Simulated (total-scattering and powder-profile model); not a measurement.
# What X-rays and neutrons weigh differently in Cr₂CdSe₄

Cr₂CdSe₄ (space group Fd3̄m, No. 227), a = 10.740 Å. Both functions were computed from this structure, cut at Q = 25 Å⁻¹.

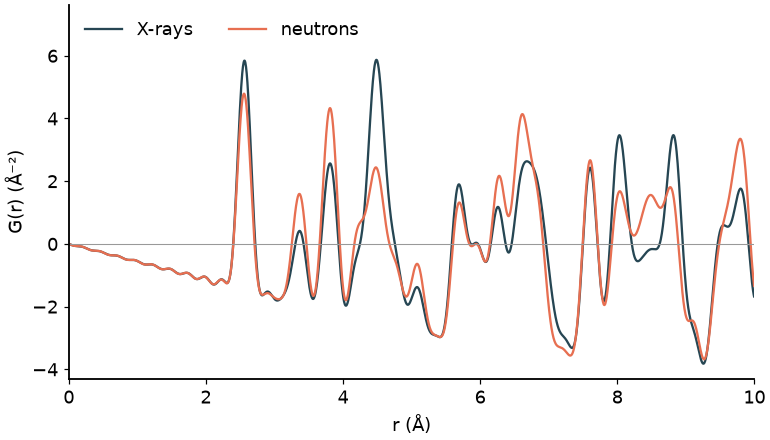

Every pair of atoms contributes at the same distance to both curves, but not with the same weight, since it counts by the product of what both atoms scatter. Cd–Cd pairs, nearest at 4.65 Å, have a weight of 2.10 with X-rays and 0.60 with neutrons (1 would be a pair of average scatterers). X-rays weigh atoms by their electrons (Cd 48, Se 34 and Cr 24), neutrons by nuclear scattering lengths (Cd 4.9 fm, Se 8.0 fm and Cr 3.6 fm).
